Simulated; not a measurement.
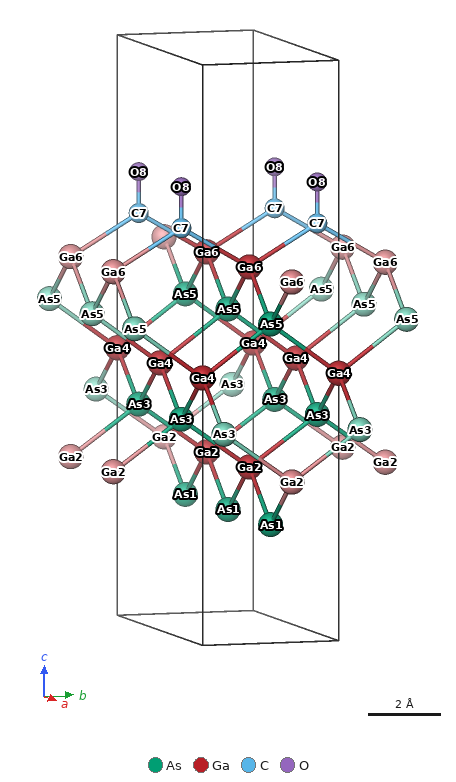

Figure 1. The structure (ball-and-stick view of the 2 × 1 repeat of the cell, with the vacuum cut short, seen slightly off an axis; neighbours outside the cell are drawn fainter; atoms are numbered from 1 in the order of the input). An atom can appear more than once, as a periodic image.

# Single-point calculation of Ga$_{3}$As$_{3}$CO

The run: single-point calculation of Ga$_{3}$As$_{3}$CO (slab, 8 atoms in the cell). Method and program: DFT, PBEsol, plane waves, PAW, no spin polarisation.

The structure derives from an entry of the Crystallography Open Database. Figures and captions count atoms from 1; the log counts them from 0 in places.

**The input**
```yaml
crystal:
  lattice:
    - [4.0010046544, 0.0, 0.0]
    - [0.0, 4.0010046544, 0.0]
    - [0.0, 0.0, 27.2228438066]
  atoms:
    - { symbol: As, position: [0.0, 0.5, 0.3122377684] }
    - { symbol: Ga, position: [0.5, 0.5, 0.3642003324] }
    - { symbol: As, position: [0.5, 0.0, 0.4161628963] }
    - { symbol: Ga, position: [0.0, 0.0, 0.4668439385] }
    - { symbol: As, position: [0.0, 0.5, 0.5203345756] }
    - { symbol: Ga, position: [0.5, 0.5, 0.5717732366] }
    - { symbol: C, position: [0.5, 1.0, 0.6145956372] }
    - { symbol: O, position: [0.5, 1.0, 0.6575359702] }
basis:
  ecutwfc: 420
kpoints:
  mp_grid: { grid: [4, 4, 1] }
hamiltonian:
  xc: pbesol
scf:
  occupations: { method: tetrahedron_uncorrected }
  n_extra_bands: 16
output:
  forces: true
  eigenvalues: true
efield:
  axis: 3
  dipole_correction: true
  ramp_width: 0.04
```

Hardware: 2 threads of AMD EPYC (Zen 3), 32 GiB of memory available, shared host.

Command:
```bash
dft run input.yaml --threads 2 --pin off --max-ram 5120MiB --backend cpu --events-out ev --progress --plain --runs-dir out
```

**Log**
```
scf.n_extra_bands = 16 over 47 filled bands (N_el = 94.0): the run solves 63 bands
Engine: dft, x86_64-unknown-linux-gnu
Pseudopotentials: kind: paw
Pseudopotential: As, paw, valence charge 15, recommended cutoff 420 eV (normal), As.paw
Pseudopotential: Ga, paw, valence charge 13, recommended cutoff 420 eV (normal), Ga.paw
Pseudopotential: C, paw, valence charge 4, recommended cutoff 420 eV (normal), C.paw
Pseudopotential: O, paw, valence charge 6, recommended cutoff 420 eV (normal), O.paw
Functional definition: PBEsol
  exchange = pbesol_x
  correlation = pbesol_c
Crystal: 8 atoms, lattice volume = 435.784 Å³
Basis set: ecut = 420 eV, 8523 PW (Γ), exchange–correlation on 54×54×384 points (8 copies of the dense FFT grid, shifted against one another)
Bands: 63, of which v1, the nominal top of the filled ones, is band 47 counted from 1 (46 counted from 0)
Symmetry: 4 space group operations
Space group: Pmm2 (ITA 25), of the structure as read, at distance tolerance 7.6e-5 Å
k-points: 9 of 16
Non-local potential: As, projectors of the file, l = 0: 2, l = 1: 2, l = 2: 3, l = 3: 1
Non-local potential: Ga, projectors of the file, l = 0: 2, l = 1: 2, l = 2: 3, l = 3: 1
Non-local potential: C, projectors of the file, l = 0: 2, l = 1: 2, l = 2: 1
Non-local potential: O, projectors of the file, l = 0: 2, l = 1: 2, l = 2: 1
PAW form: soft (Blöchl's): semilocal exchange-correlation on the pseudo side does not see the compensation charge
PAW frozen core: As, regenerated for the run's functional, and the local potential with it (the file was generated under x = pbe(κ = 0.804, μ = 0.2195149727645171), c = pbe(β = 0.06672455060314922))
PAW frozen core: Ga, regenerated for the run's functional, and the local potential with it (the file was generated under x = pbe(κ = 0.804, μ = 0.2195149727645171), c = pbe(β = 0.06672455060314922))
PAW frozen core: C, regenerated for the run's functional, and the local potential with it (the file was generated under x = pbe(κ = 0.804, μ = 0.2195149727645171), c = pbe(β = 0.06672455060314922))
PAW frozen core: O, regenerated for the run's functional, and the local potential with it (the file was generated under x = pbe(κ = 0.804, μ = 0.2195149727645171), c = pbe(β = 0.06672455060314922))
PAW one-centre angular grid: As, 590 points (default); XC on 64 Gauss nodes
PAW one-centre angular grid: Ga, 590 points (default); XC on 64 Gauss nodes
PAW one-centre angular grid: C, 110 points (default); XC on 64 Gauss nodes
PAW one-centre angular grid: O, 110 points (default); XC on 64 Gauss nodes
Initial density: superposition of atomic densities (neutral atoms: chi_scale 0, normalization atom), corrected by the library's trained network
Initial wavefunctions: pseudopotential atomic-orbital guess
Functional: x = pbesol(κ = 0.804, μ = 0.12345679012345678), c = pbesol(β = 0.046)
SCF iter   1: F=—  HF=-26473.583633 eV  |F-HF|=—  |Δ(HF+E_count)|=         —  Δρ=5.43e-3  dr2=1.34e0  ethr=1.77e-3  p=-0.037 e·Å  D=-1.53e-2 V/Å  ΔV_dip=0.42 eV  dr2_dipole=6.24e-1  V_vac-E_F(+/−)=6.14/5.73 eV  ⟨swp⟩=6.7  Hψ=2356  notcnv=0  defer=37
efield: sawtooth ramp at fractional position 0.9649 (placed from the atoms, in the widest stretch of the axis that holds none; the zero of the levels goes with the place), width 0.0400; the density the first Hamiltonian is built on has a dipole p = -0.037 e·Å; the dipole correction subtracts the counter field D = -1.53e-2 V/Å, which shifts the + side's vacuum level by +0.42 eV against the − side's; the planar-averaged density in the ramp window peaks in size at 3.7e-6 e/Å³
preconditioner: auto → none  [metal: no gap  n_scr=70 (ndim 8)  ℏωp=14.0 eV  f_vac=0.592  sad-step TF]
SCF iter   2: F=—  HF=-26473.539940 eV  |F-HF|=—  |Δ(HF+E_count)|=   4.37e-2  Δρ=2.41e-3  dr2=2.36e-1  ethr=1.42e-3  p=-0.037 e·Å  D=-1.53e-2 V/Å  ΔV_dip=0.42 eV  dr2_dipole=9.09e-2  V_vac-E_F(+/−)=6.17/5.75 eV  ⟨swp⟩=2.0  Hψ=676  notcnv=0  defer=46  κ⁻¹=1.0e0(r=1)
SCF iter   3: F=—  HF=-26473.570841 eV  |F-HF|=—  |Δ(HF+E_count)|=   3.09e-2  Δρ=3.84e-3  dr2=7.44e-1  ethr=2.51e-4  p=0.027 e·Å  D=1.14e-2 V/Å  ΔV_dip=-0.31 eV  dr2_dipole=1.37e-1  V_vac-E_F(+/−)=5.35/5.66 eV  ⟨swp⟩=3.9  Hψ=892  notcnv=0  defer=83  κ⁻¹=9.0e-2(r=2)
SCF iter   4: F=—  HF=-26473.514189 eV  |F-HF|=—  |Δ(HF+E_count)|=   5.67e-2  Δρ=1.44e-3  dr2=1.10e-1  ethr=2.51e-4  p=0.032 e·Å  D=1.33e-2 V/Å  ΔV_dip=-0.36 eV  dr2_dipole=3.52e-2  V_vac-E_F(+/−)=5.47/5.84 eV  ⟨swp⟩=2.9  Hψ=752  notcnv=0  defer=86  κ⁻¹=1.1e-2(r=3)
SCF iter   5: F=—  HF=-26473.513068 eV  |F-HF|=—  |Δ(HF+E_count)|=   1.12e-3  Δρ=1.22e-3  dr2=8.74e-2  ethr=1.17e-4  p=0.025 e·Å  D=1.04e-2 V/Å  ΔV_dip=-0.28 eV  dr2_dipole=3.30e-2  V_vac-E_F(+/−)=5.44/5.72 eV  ⟨swp⟩=2.2  Hψ=568  notcnv=0  defer=86  κ⁻¹=3.8e-3(r=4)
SCF iter   6: F=—  HF=-26473.509045 eV  |F-HF|=—  |Δ(HF+E_count)|=   4.02e-3  Δρ=4.64e-4  dr2=7.47e-4  ethr=9.30e-5  p=0.035 e·Å  D=1.46e-2 V/Å  ΔV_dip=-0.40 eV  dr2_dipole=5.52e-5  V_vac-E_F(+/−)=5.39/5.78 eV  ⟨swp⟩=2.0  Hψ=577  notcnv=0  defer=86  κ⁻¹=2.7e-4(r=5)
SCF iter   7: F=—  HF=-26473.509000 eV  |F-HF|=—  |Δ(HF+E_count)|=   4.53e-5  Δρ=1.71e-4  dr2=2.74e-4  ethr=7.95e-7  p=0.039 e·Å  D=1.61e-2 V/Å  ΔV_dip=-0.44 eV  dr2_dipole=5.25e-5  V_vac-E_F(+/−)=5.34/5.78 eV  ⟨swp⟩=2.9  Hψ=900  notcnv=0  defer=86  κ⁻¹=9.7e-5(r=6)
SCF iter   8: F=—  HF=-26473.509000 eV  |F-HF|=—  |Δ(HF+E_count)|=   1.15e-7  Δρ=5.52e-5  dr2=2.07e-5  ethr=2.92e-7  p=0.039 e·Å  D=1.63e-2 V/Å  ΔV_dip=-0.44 eV  dr2_dipole=5.11e-7  V_vac-E_F(+/−)=5.34/5.78 eV  ⟨swp⟩=2.3  Hψ=834  notcnv=0  defer=86  κ⁻¹=1.5e-5(r=7)
SCF iter   9: F=—  HF=-26473.509146 eV  |F-HF|=—  |Δ(HF+E_count)|=   1.46e-4  Δρ=2.66e-5  dr2=4.15e-6  ethr=2.21e-8  p=0.039 e·Å  D=1.63e-2 V/Å  ΔV_dip=-0.44 eV  dr2_dipole=1.58e-6  V_vac-E_F(+/−)=5.34/5.78 eV  ⟨swp⟩=3.0  Hψ=714  notcnv=0  defer=86  κ⁻¹=1.7e-6(r=8)
SCF iter  10: F=—  HF=-26473.509147 eV  |F-HF|=—  |Δ(HF+E_count)|=   1.11e-6  Δρ=1.22e-5  dr2=1.80e-6  ethr=4.41e-9  p=0.039 e·Å  D=1.64e-2 V/Å  ΔV_dip=-0.45 eV  dr2_dipole=7.54e-7  V_vac-E_F(+/−)=5.34/5.78 eV  ⟨swp⟩=3.0  Hψ=637  notcnv=0  defer=86  κ⁻¹=4.3e-7(r=8)
SCF iter  11: F=-26473.509147 eV  HF=-26473.509147 eV  |F-HF|=6.57e-8  |Δ(HF+E_count)|=   2.51e-7  Δρ=3.45e-6  dr2=6.95e-8  ethr=1.06e-10  p=0.039 e·Å  D=1.64e-2 V/Å  ΔV_dip=-0.45 eV  dr2_dipole=2.61e-8  V_vac-E_F(+/−)=5.34/5.78 eV  ⟨swp⟩=8.8  Hψ=2657  notcnv=0
SCF 1 converged in 11 iterations: F = -26473.509147 eV  dr2 = 6.95e-8
  greatest PAW one-centre occupation: 0.999 electrons in one spin orbital (limit 2), on the As atom at site 0 (counted from 0), in its partial waves of l = 2
```

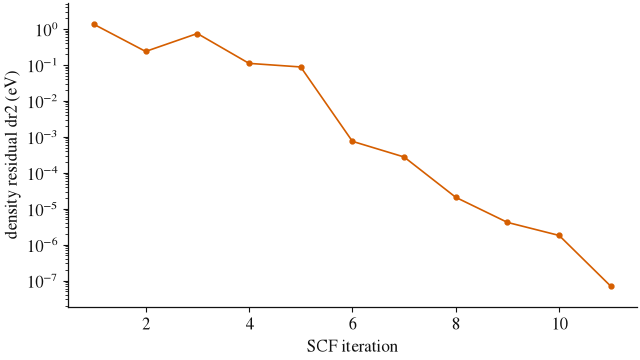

Figure 2. Convergence of the self-consistent field: density residual dr2 against the SCF iteration. The residual comes down, with one marked jump up, by a factor of about 3, at step 3.

```
SCF converged after 11 iterations
Stability not checked: this state was not tested for a lower state beside it, because the mixer in use, unlike msr1, does not test its closes by its own steps (another_mixer; see scf.mixing.algorithm and scf.lower_state_search)
Free energy (F): -26473.509147 eV
Harris-Foulkes:  -26473.509147 eV  (|F-HF|=6.57e-8)
Internal energy: -26473.507959 eV  (E = F + TS)
E sigma→0 (E₀):  -26473.509147 eV
Entropy (-TS):   -0.001188 eV (-0.149 meV/atom)
Fermi energy:    -0.823491 eV
Dipole field:    D = 0.016531 V/Å  (p = 0.039812 e·Å, saw-weighted, corrected)
Work function:   Φ+ = 5.3348 eV   Φ− = 5.7848 eV
Levels:          The Fermi level and band energies are counted from a zero that moves with the ramp; work functions are not
--- Per-component energies (eV) ---
  E_band       = -1782.608564
  E_kinetic    = 909.638054
  E_local      = -104880.424953  (includes V_loc(G=0)·N_el)
  E_nonlocal   = -652.310131
  E_hartree    = 51986.381219
  E_xc         = -555.652806
  E_vxc        = -555.801438  (∫ρ·V_xc dr)
  E_paw        = -11471.723995  (= ΣΔE_a)
  E_vpaw       = -577.455990  (= ΣTr[D̂ρ^β])
  E_aug_tail   = 0.002086  (compensation charges beyond the density's cutoff)
  E_efield     = 0.000329  (sawtooth field / dipole correction)
  E_vefield    = 0.994358  (∫n·V_field dr)
  E_ewald      = 38185.037630
  E_core_change = 5.544608  (= ΣΔE_core)
  E_smearing   = -0.001188  (= −TS)
  E_closure    = 0.000000  (closes the sum)
  Σ components = -26473.509147   (vs F -26473.509147, Δ=0.00e0)
--- Forces (eV/Å), atoms counted from 1 ---
  atom   1  As     0.00000000     0.00000000     0.10279274
  atom   2  Ga    -0.00000000     0.00000000    -0.30212337
  atom   3  As     0.00000000     0.00000000     0.14856336
  atom   4  Ga     0.00000000     0.00000000     0.07760336
  atom   5  As    -0.00000000     0.00000000    -0.02591622
  atom   6  Ga     0.00000000     0.00000000     0.03794361
  atom   7  C     -0.00000000     0.00000000    -0.10348166
  atom   8  O      0.00000000     0.00000000     0.06463747
  max |Σ_I F_I| component: 1.93e-5 eV/Å
--- Band table (eV; the first three rows and the last of 9) ---
  k-point 0: bands = ["-36.0584", "-36.0554", "-36.0547", "-36.0364", "-36.0257", "-35.8791", "-35.8737", "-35.8587", "-35.8450", "-35.8399", "-35.6834", "-35.6508", "-35.6328", "-35.5394", "-35.5317", "-24.3735", "-15.7038", "-15.6344", "-15.6314", "-15.6013", "-15.5955", "-15.5635", "-15.5313", "-15.5211", "-15.4881", "-15.4562", "-15.0888", "-15.0416", "-14.9943", "-14.9742", "-14.9327", "-13.1432", "-12.2044", "-10.8012", "-10.1643", "-7.7969", "-7.3649", "-7.3014", "-5.9022", "-3.7206", "-3.0955", "-2.9924", "-2.1323", "-1.9265", "-1.4518", "-0.9580", "-0.1379", "0.4032", "0.6430", "0.7977", "1.0881", "1.3045", "1.7366", "1.9924", "2.5920", "4.1191", "4.1794", "4.2591", "4.6500", "4.8970", "5.5870", "5.6729", "6.1584"]
  k-point 1: bands = ["-36.0584", "-36.0553", "-36.0549", "-36.0358", "-36.0258", "-35.8791", "-35.8737", "-35.8589", "-35.8443", "-35.8400", "-35.6829", "-35.6509", "-35.6330", "-35.5393", "-35.5317", "-24.3664", "-15.6941", "-15.6399", "-15.6304", "-15.5948", "-15.5848", "-15.5685", "-15.5481", "-15.5205", "-15.4843", "-15.4603", "-15.0970", "-15.0402", "-14.9934", "-14.9721", "-14.9374", "-12.7134", "-11.9044", "-10.7622", "-10.0986", "-8.0306", "-7.2745", "-7.1219", "-6.4645", "-5.1818", "-3.7532", "-3.4883", "-2.7390", "-1.9431", "-1.5982", "-1.2075", "-1.0188", "-0.3635", "1.1627", "1.3937", "1.6394", "1.8131", "2.7747", "3.8449", "3.8647", "4.1622", "4.7098", "4.9240", "5.1367", "5.3684", "5.5004", "5.5652", "6.1903"]
  k-point 2: bands = ["-36.0584", "-36.0552", "-36.0551", "-36.0352", "-36.0260", "-35.8791", "-35.8737", "-35.8591", "-35.8436", "-35.8401", "-35.6824", "-35.6510", "-35.6331", "-35.5393", "-35.5317", "-24.3593", "-15.6884", "-15.6433", "-15.6293", "-15.5930", "-15.5733", "-15.5668", "-15.5651", "-15.5200", "-15.4802", "-15.4643", "-15.1118", "-15.0301", "-14.9925", "-14.9700", "-14.9420", "-11.9037", "-11.7135", "-10.9118", "-10.0587", "-8.2464", "-7.2728", "-7.2470", "-6.4383", "-6.3710", "-5.1079", "-3.5157", "-2.0590", "-2.0072", "-1.9334", "-1.5553", "-1.2027", "-0.8214", "1.2030", "1.4539", "1.6606", "2.1585", "3.4841", "3.9451", "4.4470", "4.5473", "4.9388", "5.0794", "5.3330", "5.7631", "5.8180", "6.3280", "6.7379"]
  k-point 8: bands = ["-36.0588", "-36.0551", "-36.0546", "-36.0343", "-36.0263", "-35.8795", "-35.8726", "-35.8591", "-35.8432", "-35.8405", "-35.6819", "-35.6513", "-35.6331", "-35.5397", "-35.5307", "-24.3487", "-15.7275", "-15.6418", "-15.6062", "-15.5925", "-15.5857", "-15.5747", "-15.5505", "-15.4981", "-15.4780", "-15.4686", "-15.0940", "-15.0496", "-14.9955", "-14.9550", "-14.9399", "-11.0621", "-10.8664", "-9.9835", "-9.9606", "-8.4444", "-7.5600", "-7.4461", "-7.0339", "-6.6878", "-6.2589", "-3.9369", "-3.8485", "-3.6285", "-3.3899", "-1.8476", "-1.7370", "-1.6319", "0.4204", "1.3626", "1.8836", "2.3238", "2.5533", "3.5299", "4.1472", "4.2454", "6.0615", "6.2703", "6.4323", "6.8737", "7.8050", "7.8195", "8.4692"]
```

**Results in brief**

```json
{"quantity": "outcome", "value": "converged"}
{"quantity": "electrons treated", "value": "94"}
{"quantity": "free energy", "value": "−26473.5091 eV"}
{"quantity": "Fermi energy", "value": "−0.823 eV"}
{"quantity": "gap on the k-point mesh", "value": "none (metallic)"}
{"quantity": "largest force (length of the vector)", "value": "0.302 eV/Å"}
{"quantity": "wall time", "value": "8.1 s (CPU time 16 s)"}
{"quantity": "peak memory", "value": "0.77 GiB"}
```

Settings chosen away from the usual ones: kpoints.mp_grid.grid set to [4, 4, 1] (from [7, 7, 1]); scf.occupations.width removed; scf.occupations.method set to tetrahedron_uncorrected (from gaussian); scf.n_extra_bands set to 16. These settings are looser than, or depart from, a standard set-up, so the numbers are not reference values for this system.
